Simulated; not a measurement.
**SF+ (triplet): wave-function methods side by side at distance F1–S2 = 1.504 Å, 6-31G**

Aim: climb from Hartree-Fock through coupled cluster and multireference methods for SF+ (triplet) at one geometry and basis, and see what each rung misses.

The runs use an electronic-structure code, Gaussian basis; 6-31G, core rule «outside noble gas», up to 6 orbitals frozen.

To be run: UHF; CCSD(T) on ROHF; CCSD(T) on UHF; BCCD(T) on ROHF; CISD as a restricted active space (open shells left free, so some higher excitations enter); CCSDT(Q) on ROHF; CCSDT(Q) on UHF; CISDTQ; CCSDTQ on ROHF; CCSDTQ on UHF; CASSCF and MRCISD+Q, 4 electrons in 4 orbitals; CASSCF and NEVPT2, 4 electrons in 4 orbitals; CASSCF and MRCISD+Q, 12 electrons in 8 orbitals; CASSCF and NEVPT2, 12 electrons in 8 orbitals; Full CI.

23 further runs of the same task are left out: 7 for a known fault of the program, 11 that didn't finish, 5 set aside as unsound or not needed. Runs told in other sessions of the task aren't counted.

**1. The system**

The geometry derives from a PBE0/def2-TZVP stationary point (not a proven minimum). One bond is set to the value named and the two fragments are kept rigid.

2 atoms, charge 1, spin multiplicity 3.

Atoms are counted from 1 here; the program's logs count them from 0.

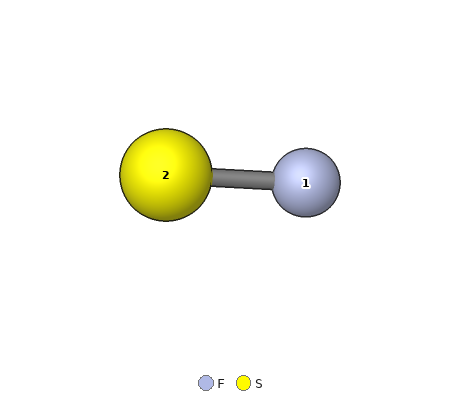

The geometry (fluorine light blue, sulfur yellow); atoms are numbered from 1 in the order of the file.

Coordinates:

```xyz
2
charge 1, multiplicity 3
F     0.0000    0.0000    0.0000
S     0.0000    0.0000    1.5040
```

In the tables R marks a restricted open-shell determinant and U an unrestricted one; 'pair' is the active space of 4 electrons in 4 orbitals; 'valence' is the active space of 12 electrons in 8 orbitals; energies count from the table's Hartree-Fock row.

**2. UHF**

The input, in.yaml:

```yaml
crystal:
  periodic: [false, false, false]
  atoms:
    - {symbol: F, position_ang: [0.000000, 0.000000, 0.000000]}
    - {symbol: S, position_ang: [0.000000, 0.000000, 1.504000]}
basis:
  gaussian: {orbitals: 6-31G}
total_charge: 1
magnetization: {spin_polarized: true, initial_magnetization: 2}
hamiltonian: {xc: hf}
output: {orbitals: {seedname: orbitals}}
```

Command:

```sh
dft run in.yaml --threads 1 --pin off --events-out ev --progress --plain --max-ram 2393MiB
```

Standard output:

```text
Functional definition: HF
  name "HF"
  cite "Fock, Z. Phys. 61, 126 (1930) doi:10.1007/BF01340294"
  parent pbe
  exchange = exact_x
  correlation = 0
220 factors; integrals over basis functions are off by at most 1.9e-4 eV
mean field evaluation 1: about -13505.0630 eV, gradient 3.4e1 eV
mean field evaluation 2: about -13505.2398 eV, gradient 3.4e1 eV
mean field evaluation 4: about -13509.2029 eV, gradient 1.8e0 eV
mean field evaluation 8: about -13509.2901 eV, gradient 3.5e-1 eV
mean field evaluation 16: about -13509.2932 eV, gradient 3.5e-5 eV
mean field -13509.29315651 eV, -496.4573665739 hartree, gradient 3.5e-5 eV, S^2 2.010360; 0 other end points of the search recorded, 0 dependent functions left out
reference -13509.29315651 eV, -496.4573665739 hartree; 13, 11 occupied and 9, 11 virtual orbitals, 220 factors
Total energy: -13509.29315651 eV, -496.4573665739 hartree
```

Run time: 0.12 s. Hardware: 1 thread of Arm Neoverse V1, shared host.

From the report: ⟨S²⟩ of the determinant 2.010 (pure triplet: 2.00).

**3. CCSD(T) on ROHF**

The input, in.yaml:

```yaml
crystal:
  periodic: [false, false, false]
  atoms:
    - {symbol: F, position_ang: [0.000000, 0.000000, 0.000000]}
    - {symbol: S, position_ang: [0.000000, 0.000000, 1.504000]}
basis:
  gaussian: {orbitals: 6-31G}
total_charge: 1
magnetization: {spin_polarized: false, initial_magnetization: 2}
correlation: {method: ccsd_t, electrons: outside_noble_gas}
```

Same command.

Standard output:

```text
Functional definition: HF
  name "HF"
  cite "Fock, Z. Phys. 61, 126 (1930) doi:10.1007/BF01340294"
  parent pbe
  exchange = exact_x
  correlation = 0
220 factors; integrals over basis functions are off by at most 1.9e-4 eV
mean field evaluation 1: about -13504.6493 eV, gradient 4.8e1 eV
mean field evaluation 2: about -13504.8145 eV, gradient 4.8e1 eV
mean field evaluation 4: about -13508.9807 eV, gradient 6.8e0 eV
mean field evaluation 8: about -13509.1836 eV, gradient 4.1e-1 eV
mean field evaluation 16: about -13501.7311 eV, gradient 5.7e1 eV
mean field evaluation 32: about -13503.3105 eV, gradient 1.0e-1 eV
mean field evaluation 64: about -13501.6327 eV, gradient 1.5e1 eV
mean field -13509.18478207 eV, -496.4533838868 hartree, gradient 9.2e-6 eV, S^2 2.000000; 0 other end points of the search recorded, 0 dependent functions left out
6 core orbitals not correlated: weight in the atoms' cores, before any rotation towards them, 1.000 or more for the frozen orbitals, at most 0.000 for the correlated occupied ones
reference -13509.18478207 eV, -496.4533838868 hartree; 7, 5 occupied and 9, 11 virtual orbitals, 220 factors
second order -4.38903204 eV of doubles, -0.06263210 eV of singles
cycle   1  -4.28168959 eV  change    1.7e-1 eV  update   8.7e-2
cycle   2  -4.48129464 eV  change   -2.0e-1 eV  update   2.8e-2
cycle   3  -4.55692143 eV  change   -7.6e-2 eV  update   2.1e-2
cycle   4  -4.55028769 eV  change    6.6e-3 eV  update   6.4e-3
cycle   5  -4.55154778 eV  change   -1.3e-3 eV  update   1.9e-3
cycle   6  -4.55136517 eV  change    1.8e-4 eV  update   4.7e-4
cycle   7  -4.55129999 eV  change    6.5e-5 eV  update   1.3e-4
cycle   8  -4.55132545 eV  change   -2.5e-5 eV  update   5.1e-5
cycle   9  -4.55131986 eV  change    5.6e-6 eV  update   1.6e-5
cycle  10  -4.55131652 eV  change    3.3e-6 eV  update   6.3e-6
perturbative correction -0.09542528 eV, -0.0035068144 hartree
Total energy: -13513.83152387 eV, -496.6241484983 hartree
```

It took 0.39 s on 1 thread of Arm Neoverse V1, shared host.

From the report: correlation -4.6467 eV; T1 0.029; largest double amplitude 0.07.

**4. CCSD(T) on UHF**

in.yaml: that of step 3 with these lines changed.

```diff
@@ -8,3 +8,3 @@
 total_charge: 1
-magnetization: {spin_polarized: false, initial_magnetization: 2}
+magnetization: {spin_polarized: true, initial_magnetization: 2}
 correlation: {method: ccsd_t, electrons: outside_noble_gas}
```

Same command.

Standard output:

```text
Functional definition: HF
  name "HF"
  cite "Fock, Z. Phys. 61, 126 (1930) doi:10.1007/BF01340294"
  parent pbe
  exchange = exact_x
  correlation = 0
220 factors; integrals over basis functions are off by at most 1.9e-4 eV
mean field evaluation 1: about -13505.0630 eV, gradient 3.4e1 eV
mean field evaluation 2: about -13505.2398 eV, gradient 3.4e1 eV
mean field evaluation 4: about -13509.2029 eV, gradient 1.8e0 eV
mean field evaluation 8: about -13509.2901 eV, gradient 3.5e-1 eV
mean field evaluation 16: about -13509.2932 eV, gradient 3.2e-5 eV
mean field evaluation 32: about -13503.3510 eV, gradient 4.4e-1 eV
mean field evaluation 64: about -13504.7910 eV, gradient 6.4e0 eV
mean field -13509.29315651 eV, -496.4573665739 hartree, gradient 2.3e-6 eV, S^2 2.010360; 0 other end points of the search recorded, 0 dependent functions left out
6 core orbitals not correlated: weight in the atoms' cores, before any rotation towards them, 1.000 or more for the frozen orbitals, at most 0.000 for the correlated occupied ones
reference -13509.29315651 eV, -496.4573665739 hartree; 7, 5 occupied and 9, 11 virtual orbitals, 220 factors
second order -4.35554008 eV of doubles, -0.00000000 eV of singles
cycle   1  -4.18353610 eV  change    1.7e-1 eV  update   8.4e-2
cycle   2  -4.37502312 eV  change   -1.9e-1 eV  update   2.7e-2
cycle   3  -4.45050778 eV  change   -7.5e-2 eV  update   2.0e-2
cycle   4  -4.44397102 eV  change    6.5e-3 eV  update   5.9e-3
cycle   5  -4.44445584 eV  change   -4.8e-4 eV  update   1.8e-3
cycle   6  -4.44434434 eV  change    1.1e-4 eV  update   4.7e-4
cycle   7  -4.44427555 eV  change    6.9e-5 eV  update   1.3e-4
cycle   8  -4.44430204 eV  change   -2.6e-5 eV  update   5.3e-5
cycle   9  -4.44429414 eV  change    7.9e-6 eV  update   1.8e-5
cycle  10  -4.44428948 eV  change    4.7e-6 eV  update   6.7e-6
perturbative correction -0.09341430 eV, -0.0034329123 hartree
Total energy: -13513.83086029 eV, -496.6241241121 hartree
```

Wall time 0.39 s (1 thread of Arm Neoverse V1, shared host).

From the report: ⟨S²⟩ of the determinant 2.010 (pure triplet: 2.00); correlation -4.5377 eV; T1 0.026; largest double amplitude 0.07.

**5. BCCD(T) on ROHF**

in.yaml: that of step 4 with these lines changed.

```diff
@@ -8,3 +8,3 @@
 total_charge: 1
-magnetization: {spin_polarized: true, initial_magnetization: 2}
-correlation: {method: ccsd_t, electrons: outside_noble_gas}
+magnetization: {spin_polarized: false, initial_magnetization: 2}
+correlation: {method: bccd_t, electrons: outside_noble_gas}
```

The command is unchanged.

Standard output:

```text
Functional definition: HF
  name "HF"
  cite "Fock, Z. Phys. 61, 126 (1930) doi:10.1007/BF01340294"
  parent pbe
  exchange = exact_x
  correlation = 0
220 factors; integrals over basis functions are off by at most 1.9e-4 eV
mean field evaluation 1: about -13504.6493 eV, gradient 4.8e1 eV
mean field evaluation 2: about -13504.8145 eV, gradient 4.8e1 eV
mean field evaluation 4: about -13508.9807 eV, gradient 6.8e0 eV
mean field evaluation 8: about -13509.1836 eV, gradient 4.1e-1 eV
mean field evaluation 16: about -13501.7311 eV, gradient 5.7e1 eV
mean field evaluation 32: about -13503.3105 eV, gradient 1.0e-1 eV
mean field evaluation 64: about -13501.6327 eV, gradient 1.5e1 eV
mean field -13509.18478207 eV, -496.4533838868 hartree, gradient 9.2e-6 eV, S^2 2.000000; 0 other end points of the search recorded, 0 dependent functions left out
6 core orbitals not correlated: weight in the atoms' cores, before any rotation towards them, 1.000 or more for the frozen orbitals, at most 0.000 for the correlated occupied ones
reference -13509.18478207 eV, -496.4533838868 hartree; 7, 5 occupied and 9, 11 virtual orbitals, 220 factors
second order -4.38903204 eV of doubles, -0.06263210 eV of singles
cycle   1  -4.29020567 eV  change    1.6e-1 eV  update   8.7e-2
cycle   2  -4.48260253 eV  change   -1.9e-1 eV  update   3.2e-2
cycle   3  -4.53619484 eV  change   -5.4e-2 eV  update   2.3e-2
cycle   4  -4.52221666 eV  change    1.4e-2 eV  update   8.9e-3
cycle   5  -4.51087284 eV  change    1.1e-2 eV  update   3.3e-3
cycle   6  -4.51121988 eV  change   -3.5e-4 eV  update   8.3e-4
cycle   7  -4.51063460 eV  change    5.9e-4 eV  update   2.7e-4
cycle   8  -4.51059075 eV  change    4.4e-5 eV  update   9.3e-5
cycle   9  -4.51060304 eV  change   -1.2e-5 eV  update   3.3e-5
cycle  10  -4.51059109 eV  change    1.2e-5 eV  update   9.6e-6
perturbative correction -0.13985712 eV, -0.0051396545 hartree
Total energy: -13513.83523028 eV, -496.6242847064 hartree
```

Wall time 0.51 s (1 thread of Arm Neoverse V1, shared host).

From the report: correlation -4.6504 eV; largest double amplitude 0.06.

**6. CISD as a restricted active space (open shells left free, so some higher excitations enter)**

in.yaml: that of step 5 with these lines changed.

```diff
@@ -9,2 +9,2 @@
 magnetization: {spin_polarized: false, initial_magnetization: 2}
-correlation: {method: bccd_t, electrons: outside_noble_gas}
+correlation: {active_space: {ras: {orbitals: [5, 2, 9], electrons: 12, max_holes: 2, max_particles: 2}, fixed_orbitals: true}}
```

Same command.

Standard output:

```text
Functional definition: HF
  name "HF"
  cite "Fock, Z. Phys. 61, 126 (1930) doi:10.1007/BF01340294"
  parent pbe
  exchange = exact_x
  correlation = 0
220 factors; integrals over basis functions are off by at most 1.9e-4 eV
mean field evaluation 1: about -13504.6493 eV, gradient 4.8e1 eV
mean field evaluation 2: about -13504.8145 eV, gradient 4.8e1 eV
mean field evaluation 4: about -13508.9807 eV, gradient 6.8e0 eV
mean field evaluation 8: about -13509.1836 eV, gradient 4.1e-1 eV
mean field -13509.18478207 eV, -496.4533838868 hartree, gradient 9.2e-6 eV, S^2 2.000000; 0 other end points of the search recorded, 0 dependent functions left out
reference -13509.18478207 eV, -496.4533838868 hartree; 13, 11 occupied and 9, 11 virtual orbitals, 220 factors
state -13513.53131152 eV, -496.6131158979 hartree
Total energy: -13513.53131152 eV, -496.6131158979 hartree
```

Wall time 0.87 s (1 thread of Arm Neoverse V1, shared host).

From the report: 4,794 determinants.

**7. CCSDT(Q) on ROHF**

in.yaml: that of step 6 with these lines changed.

```diff
@@ -9,2 +9,2 @@
 magnetization: {spin_polarized: false, initial_magnetization: 2}
-correlation: {active_space: {ras: {orbitals: [5, 2, 9], electrons: 12, max_holes: 2, max_particles: 2}, fixed_orbitals: true}}
+correlation: {method: ccsdt_q, electrons: outside_noble_gas}
```

The command is unchanged.

Standard output:

```text
Functional definition: HF
  name "HF"
  cite "Fock, Z. Phys. 61, 126 (1930) doi:10.1007/BF01340294"
  parent pbe
  exchange = exact_x
  correlation = 0
391 factors; integrals over basis functions are off by at most 4.1e-8 eV
mean field evaluation 1: about -13504.6492 eV, gradient 4.8e1 eV
mean field evaluation 2: about -13504.8146 eV, gradient 4.8e1 eV
mean field evaluation 4: about -13508.9807 eV, gradient 6.8e0 eV
mean field evaluation 8: about -13509.1837 eV, gradient 4.1e-1 eV
mean field evaluation 16: about -13501.7306 eV, gradient 5.7e1 eV
mean field evaluation 32: about -13503.3106 eV, gradient 1.0e-1 eV
mean field evaluation 64: about -13501.6328 eV, gradient 1.5e1 eV
mean field -13509.18487780 eV, -496.4533874048 hartree, gradient 9.2e-6 eV, S^2 2.000000; 0 other end points of the search recorded, 0 dependent functions left out
6 core orbitals not correlated: weight in the atoms' cores, before any rotation towards them, 1.000 or more for the frozen orbitals, at most 0.000 for the correlated occupied ones
reference -13509.18487780 eV, -496.4533874048 hartree; 7, 5 occupied and 9, 11 virtual orbitals, 391 factors
second order -4.38909655 eV of doubles, -0.06263423 eV of singles
cycle   1  -4.28173984 eV  change    1.7e-1 eV  update   9.3e-2
cycle   2  -4.51838823 eV  change   -2.4e-1 eV  update   4.7e-2
cycle   3  -4.66441761 eV  change   -1.5e-1 eV  update   2.5e-2
cycle   4  -4.66699440 eV  change   -2.6e-3 eV  update   9.0e-3
cycle   5  -4.66182140 eV  change    5.2e-3 eV  update   4.3e-3
cycle   6  -4.66335802 eV  change   -1.5e-3 eV  update   1.1e-3
cycle   7  -4.66352755 eV  change   -1.7e-4 eV  update   3.9e-4
cycle   8  -4.66337191 eV  change    1.6e-4 eV  update   1.8e-4
cycle   9  -4.66329315 eV  change    7.9e-5 eV  update   5.9e-5
cycle  10  -4.66333038 eV  change   -3.7e-5 eV  update   2.0e-5
cycle  11  -4.66331428 eV  change    1.6e-5 eV  update   7.8e-6
cycle  12  -4.66331778 eV  change   -3.5e-6 eV  update   3.5e-6
cycle  13  -4.66331755 eV  change    2.3e-7 eV  update   1.7e-6
cycle  14  -4.66331722 eV  change    3.3e-7 eV  update   6.4e-7
perturbative correction -0.01180609 eV, -0.0004338659 hartree
Total energy: -13513.86000112 eV, -496.6251950177 hartree
```

Run time: 4.3 s. Hardware: 1 thread of Arm Neoverse V1, shared host.

From the report: correlation -4.6751 eV; T1 0.028; largest double amplitude 0.07.

**8. CCSDT(Q) on UHF**

in.yaml: that of step 7 with these lines changed.

```diff
@@ -8,3 +8,3 @@
 total_charge: 1
-magnetization: {spin_polarized: false, initial_magnetization: 2}
+magnetization: {spin_polarized: true, initial_magnetization: 2}
 correlation: {method: ccsdt_q, electrons: outside_noble_gas}
```

The command is unchanged.

Standard output:

```text
Functional definition: HF
  name "HF"
  cite "Fock, Z. Phys. 61, 126 (1930) doi:10.1007/BF01340294"
  parent pbe
  exchange = exact_x
  correlation = 0
391 factors; integrals over basis functions are off by at most 4.1e-8 eV
mean field evaluation 1: about -13505.0629 eV, gradient 3.4e1 eV
mean field evaluation 2: about -13505.2398 eV, gradient 3.4e1 eV
mean field evaluation 4: about -13509.2029 eV, gradient 1.8e0 eV
mean field evaluation 8: about -13509.2902 eV, gradient 3.5e-1 eV
mean field evaluation 16: about -13509.2933 eV, gradient 3.2e-5 eV
mean field evaluation 32: about -13503.3511 eV, gradient 4.4e-1 eV
mean field evaluation 64: about -13504.7911 eV, gradient 6.4e0 eV
mean field -13509.29325602 eV, -496.4573702307 hartree, gradient 2.3e-6 eV, S^2 2.010361; 0 other end points of the search recorded, 0 dependent functions left out
6 core orbitals not correlated: weight in the atoms' cores, before any rotation towards them, 1.000 or more for the frozen orbitals, at most 0.000 for the correlated occupied ones
reference -13509.29325602 eV, -496.4573702307 hartree; 7, 5 occupied and 9, 11 virtual orbitals, 391 factors
second order -4.35560246 eV of doubles, -0.00000000 eV of singles
cycle   1  -4.18358184 eV  change    1.7e-1 eV  update   9.0e-2
cycle   2  -4.41033003 eV  change   -2.3e-1 eV  update   4.6e-2
cycle   3  -4.55698887 eV  change   -1.5e-1 eV  update   2.4e-2
cycle   4  -4.56021745 eV  change   -3.2e-3 eV  update   8.4e-3
cycle   5  -4.55394463 eV  change    6.3e-3 eV  update   4.0e-3
cycle   6  -4.55509214 eV  change   -1.1e-3 eV  update   1.1e-3
cycle   7  -4.55533745 eV  change   -2.5e-4 eV  update   3.7e-4
cycle   8  -4.55523350 eV  change    1.0e-4 eV  update   1.7e-4
cycle   9  -4.55516780 eV  change    6.6e-5 eV  update   5.8e-5
cycle  10  -4.55519733 eV  change   -3.0e-5 eV  update   2.3e-5
cycle  11  -4.55518164 eV  change    1.6e-5 eV  update   9.7e-6
cycle  12  -4.55518392 eV  change   -2.3e-6 eV  update   4.8e-6
cycle  13  -4.55518357 eV  change    3.5e-7 eV  update   2.6e-6
cycle  14  -4.55518293 eV  change    6.4e-7 eV  update   1.1e-6
perturbative correction -0.01543759 eV, -0.0005673212 hartree
Total energy: -13513.86387654 eV, -496.6253374369 hartree
```

It took 3.6 s on 1 thread of Arm Neoverse V1, shared host.

From the report: ⟨S²⟩ of the determinant 2.010 (pure triplet: 2.00); correlation -4.5706 eV; T1 0.024; largest double amplitude 0.07.

**9. CISDTQ**

The input, in.yaml:

```yaml
crystal:
  periodic: [false, false, false]
  atoms:
    - {symbol: F, position_ang: [0.000000, 0.000000, 0.000000]}
    - {symbol: S, position_ang: [0.000000, 0.000000, 1.504000]}
basis:
  gaussian: {orbitals: 6-31G}
total_charge: 1
magnetization: {spin_polarized: false, initial_magnetization: 2}
correlation: {active_space: {ras: {orbitals: [5, 2, 9], electrons: 12, max_holes: 4, max_particles: 4}, fixed_orbitals: true}}
```

Same command.

Standard output:

```text
Functional definition: HF
  name "HF"
  cite "Fock, Z. Phys. 61, 126 (1930) doi:10.1007/BF01340294"
  parent pbe
  exchange = exact_x
  correlation = 0
220 factors; integrals over basis functions are off by at most 1.9e-4 eV
mean field evaluation 1: about -13504.6493 eV, gradient 4.8e1 eV
mean field evaluation 2: about -13504.8145 eV, gradient 4.8e1 eV
mean field evaluation 4: about -13508.9807 eV, gradient 6.8e0 eV
mean field evaluation 8: about -13509.1836 eV, gradient 4.1e-1 eV
mean field -13509.18478207 eV, -496.4533838868 hartree, gradient 9.2e-6 eV, S^2 2.000000; 0 other end points of the search recorded, 0 dependent functions left out
reference -13509.18478207 eV, -496.4533838868 hartree; 13, 11 occupied and 9, 11 virtual orbitals, 220 factors
state -13513.84919953 eV, -496.6247980668 hartree
Total energy: -13513.84919953 eV, -496.6247980668 hartree
```

Run time: 15 s. Hardware: 1 thread of Arm Neoverse V1, shared host.

From the report: 530,804 determinants.

**10. CCSDTQ on ROHF**

in.yaml: that of step 9 with these lines changed.

```diff
@@ -9,2 +9,2 @@
 magnetization: {spin_polarized: false, initial_magnetization: 2}
-correlation: {active_space: {ras: {orbitals: [5, 2, 9], electrons: 12, max_holes: 4, max_particles: 4}, fixed_orbitals: true}}
+correlation: {method: ccsdtq, electrons: outside_noble_gas}
```

Launched as before.

Standard output:

```text
Functional definition: HF
  name "HF"
  cite "Fock, Z. Phys. 61, 126 (1930) doi:10.1007/BF01340294"
  parent pbe
  exchange = exact_x
  correlation = 0
391 factors; integrals over basis functions are off by at most 4.1e-8 eV
mean field evaluation 1: about -13504.6492 eV, gradient 4.8e1 eV
mean field evaluation 2: about -13504.8146 eV, gradient 4.8e1 eV
mean field evaluation 4: about -13508.9807 eV, gradient 6.8e0 eV
mean field evaluation 8: about -13509.1837 eV, gradient 4.1e-1 eV
mean field evaluation 16: about -13501.7306 eV, gradient 5.7e1 eV
mean field evaluation 32: about -13503.3106 eV, gradient 1.0e-1 eV
mean field evaluation 64: about -13501.6328 eV, gradient 1.5e1 eV
mean field -13509.18487780 eV, -496.4533874048 hartree, gradient 9.2e-6 eV, S^2 2.000000; 0 other end points of the search recorded, 0 dependent functions left out
6 core orbitals not correlated: weight in the atoms' cores, before any rotation towards them, 1.000 or more for the frozen orbitals, at most 0.000 for the correlated occupied ones
reference -13509.18487780 eV, -496.4533874048 hartree; 7, 5 occupied and 9, 11 virtual orbitals, 391 factors
second order -4.38909655 eV of doubles, -0.06263423 eV of singles
cycle   1  -4.28173984 eV  change    1.7e-1 eV  update   9.3e-2
cycle   2  -4.53445127 eV  change   -2.5e-1 eV  update   4.9e-2
cycle   3  -4.67282253 eV  change   -1.4e-1 eV  update   2.7e-2
cycle   4  -4.67856976 eV  change   -5.7e-3 eV  update   9.6e-3
cycle   5  -4.67254876 eV  change    6.0e-3 eV  update   5.2e-3
cycle   6  -4.67597008 eV  change   -3.4e-3 eV  update   2.2e-3
cycle   7  -4.67560586 eV  change    3.6e-4 eV  update   7.4e-4
cycle   8  -4.67523315 eV  change    3.7e-4 eV  update   4.4e-4
cycle   9  -4.67526678 eV  change   -3.4e-5 eV  update   1.5e-4
cycle  10  -4.67532959 eV  change   -6.3e-5 eV  update   5.6e-5
cycle  11  -4.67531345 eV  change    1.6e-5 eV  update   3.3e-5
cycle  12  -4.67530635 eV  change    7.1e-6 eV  update   9.9e-6
cycle  13  -4.67531012 eV  change   -3.8e-6 eV  update   4.8e-6
cycle  14  -4.67530952 eV  change    6.0e-7 eV  update   1.7e-6
cycle  15  -4.67530869 eV  change    8.3e-7 eV  update   8.7e-7
Total energy: -13513.86018649 eV, -496.6252018302 hartree
```

It took 52 s on 1 thread of Arm Neoverse V1, shared host; peak memory 0.61 GiB.

From the report: correlation -4.6753 eV; T1 0.027; largest double amplitude 0.07.

(Part 1 of 2 ends here.)
